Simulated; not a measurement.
Single-point calculation of Al

The run: single-point calculation of Al (Cmcm, 2 atoms in the cell). Method and program: DFT PBE, scalar-relativistic, plane waves, PAW, no spin polarisation.

The structure was made by a generator, so it may or may not be a known phase. Figures and captions count atoms from 1; the log counts them from 0 in places.

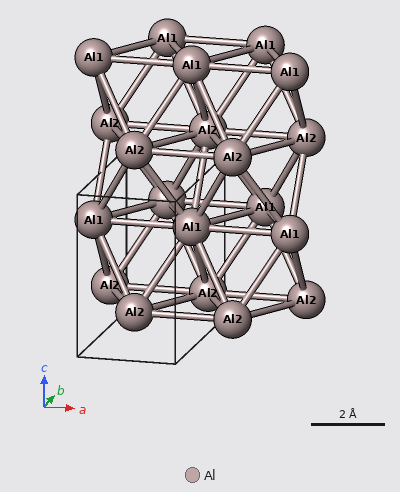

The structure as given in the input (ball-and-stick view of the cell 2 times as large as that of the calculation, set on its symmetry axes, repeated 2 × 1 × 2, seen slightly off an axis; atoms are numbered from 1 in the order of the input). Near neighbours in the crystal (not all of them lie inside the picture): Al has 12 Al at 2.82 to 2.90 Å.

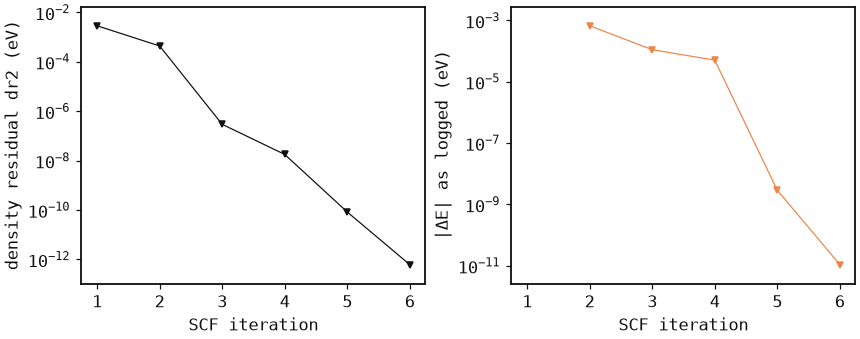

Convergence of the self-consistent field: density residual dr2 and size of the energy change against the SCF iteration. The residual falls at every step.

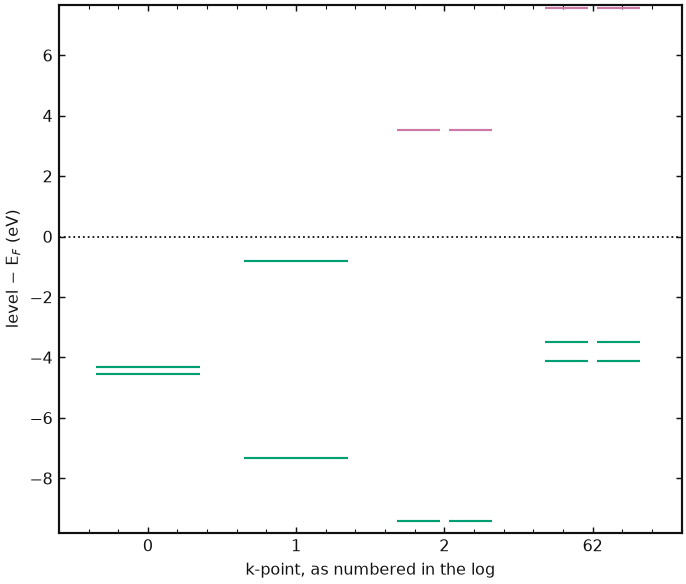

Kohn–Sham levels near the Fermi level (dotted) at the few k-points that the log prints; levels within 0.02 eV of each other stand side by side. The system is metallic on the full mesh.

These pictures come from the run below.

**Input**
```yaml
crystal:
  lattice:
    - [1.4098501795, -2.5348578278, 0.0]
    - [1.4098501795, 2.5348578278, 0.0]
    - [0.0, 0.0, 4.6579198337]
  atoms:
    - { symbol: Al, position: [0.6655690768, 0.3344309232, 0.75] }
    - { symbol: Al, position: [0.3344309232, 0.6655690768, 0.25] }
basis:
  ecutwfc: 420
kpoints:
  mp_grid: { grid: [8, 8, 4] }
hamiltonian:
  xc: pbe
scf:
  occupations: { method: gaussian, width: 0.1 }
  lower_state_search: "off"
output:
  forces: true
  stress: true
  eigenvalues: true
```

Run as:
```bash
dft run input.yaml --threads 1 --pin off --max-ram 2560MiB --backend cpu --events-out ev --progress --plain --runs-dir out
```

**Log**
```
Engine: dft, aarch64-unknown-linux-gnu
Pseudopotentials: kind: paw
Pseudopotential: Al, paw, valence charge 3, recommended cutoff 420 eV (normal), Al.paw
Functional definition: PBE
  parameter kappa = 0.804
  parameter beta = 0.06672455060314922
  exchange = pbe_x(kappa = kappa, mu = beta*pi^2/3)
  correlation = pbe_c(beta = beta)
Crystal: 2 atoms, lattice volume = 33.293 Å³
Basis set: ecut = 420 eV, 655 PW (Γ), exchange–correlation on 40×40×64 points (8 copies of the dense FFT grid, shifted against one another)
Bands: 7, of which v1, the nominal top of the filled ones, is band 3 counted from 1 (2 counted from 0)
Symmetry: 8 space group operations
Space group: Cmcm (ITA 63), of the structure as read, at distance tolerance 3.2e-5 Å
k-points: 63 of 256
Non-local potential: Al, projectors of the file, l = 0: 2, l = 1: 2, l = 2: 1
PAW form: soft (Blöchl's): semilocal exchange-correlation on the pseudo side does not see the compensation charge
PAW one-centre angular grid: Al, 110 points (default); XC on 64 Gauss nodes
Initial density: superposition of atomic densities (neutral atoms: chi_scale 0, normalization atom), corrected by the library's trained network
Initial wavefunctions: pseudopotential atomic-orbital guess
Functional: x = pbe(κ = 0.804, μ = 0.2195149727645171), c = pbe(β = 0.06672455060314922)
SCF iter   1: F=—  HF=-1074.852142 eV  |F-HF|=—  |Δ(HF+E_count)|=         —  Δρ=2.64e-3  dr2=2.87e-3  ethr=1.77e-3  ⟨swp⟩=5.2  Hψ=3628  notcnv=0
preconditioner: auto → none  [insulator: Δε(μ)=0.123 eV  Ē_g=8.909 eV  σ=0.100 eV  W_gap=0.62  n_scr=2 (ndim 8)  ℏωp=15.8 eV  f_vac=0.000  D(μ)=0.98/eV (n_scr^D=2)  ε∞_Penn≈4.1]
SCF iter   2: F=—  HF=-1074.851470 eV  |F-HF|=—  |Δ(HF+E_count)|=   6.71e-4  Δρ=1.05e-3  dr2=4.36e-4  ethr=4.79e-5  ⟨swp⟩=1.0  Hψ=945  notcnv=0
SCF iter   3: F=—  HF=-1074.851359 eV  |F-HF|=—  |Δ(HF+E_count)|=   1.11e-4  Δρ=4.93e-5  dr2=2.93e-7  ethr=7.27e-6  ⟨swp⟩=1.4  Hψ=493  notcnv=0
SCF iter   4: F=—  HF=-1074.851410 eV  |F-HF|=—  |Δ(HF+E_count)|=   5.08e-5  Δρ=8.50e-6  dr2=1.77e-8  ethr=4.88e-9  ⟨swp⟩=2.0  Hψ=622  notcnv=0
iter 5 did not close the SCF: its close was put off for the readings that it lacked (scf_convergence_deferred on its scf_iter line)
SCF iter   5: F=-1074.851410 eV  HF=-1074.851410 eV  |F-HF|=9.32e-12  |Δ(HF+E_count)|=   2.91e-9  Δρ=5.89e-7  dr2=8.26e-11  ethr=2.95e-10  ⟨swp⟩=1.8  Hψ=565  notcnv=0
SCF iter   6: F=-1074.851410 eV  HF=-1074.851410 eV  |F-HF|=6.82e-13  |Δ(HF+E_count)|=  1.09e-11  Δρ=6.10e-8  dr2=6.09e-13  ethr=1.38e-12  ⟨swp⟩=1.7  Hψ=1531  notcnv=0
SCF 1 converged in 6 iterations: F = -1074.851410 eV  dr2 = 6.09e-13
  greatest PAW one-centre occupation: 0.454 electrons in one spin orbital (limit 2), on the Al atom at site 1 (counted from 0), in its partial waves of l = 0
SCF converged after 6 iterations
Free energy (F): -1074.851410 eV
Harris-Foulkes:  -1074.851410 eV  (|F-HF|=6.82e-13)
Internal energy: -1074.846483 eV  (E = F + TS)
E sigma→0 (E₀):  -1074.848946 eV
Entropy (-TS):   -0.004927 eV (-2.464 meV/atom)
Fermi energy:    7.881813 eV
--- Per-component energies (eV) ---
  E_band       = 20.863399
  E_kinetic    = 45.292045
  E_local      = 19.472790  (includes V_loc(G=0)·N_el)
  E_nonlocal   = 20.767034
  E_hartree    = 0.191464
  E_xc         = -79.352453
  E_vxc        = -57.753890  (∫ρ·V_xc dr)
  E_paw        = -934.640196  (= ΣΔE_a)
  E_vpaw       = -7.297505  (= ΣTr[D̂ρ^β])
  E_aug_tail   = -0.000004  (compensation charges beyond the density's cutoff)
  E_ewald      = -146.577163
  E_smearing   = -0.004927  (= −TS)
  E_closure    = 0.000000  (closes the sum)
  Σ components = -1074.851410   (vs F -1074.851410, Δ=0.00e0)
--- Forces (eV/Å), atoms counted from 1 ---
  atom   1  Al     0.00000000    -0.01234131     0.00000000
  atom   2  Al     0.00000000     0.01234131     0.00000000
  max |Σ_I F_I| component: 1.73e-18 eV/Å
--- Stress (GPa, compression-positive) ---
        1.884286       0.000000       0.000000
        0.000000       0.894620       0.000000
        0.000000       0.000000      -1.703504
  P = ⅓ Tr σ = 0.3585 GPa (3.585 kbar)
--- Band table (eV; the first three rows and the last of 63) ---
  k-point 0: bands = ["-3.2180", "3.3455", "3.5601", "17.7128", "18.0929", "18.6468", "19.1532"]
  k-point 1: bands = ["-2.7922", "0.5687", "7.0850", "16.2278", "18.0743", "18.4563", "18.9771"]
  k-point 2: bands = ["-1.5227", "-1.5227", "11.4007", "11.4007", "18.9742", "18.9742", "19.7676"]
  k-point 62: bands = ["3.7655", "3.7655", "4.3896", "4.3896", "15.4478", "15.4478", "15.5965"]
```

**Key numbers**

- outcome: converged
- space group (tolerance 0.01 Å): Cmcm (63)
- electrons treated: 6
- free energy: −1074.8514 eV
- Fermi energy: 7.882 eV
- gap on the k-point mesh: none (metallic)
- pressure: 0.36 GPa
- largest force (length of the vector): 0.012 eV/Å
- hardware: 1 thread of Arm Neoverse V1, 24 GiB of memory available, shared host
- wall time: 1 s
- peak memory: 0.26 GiB
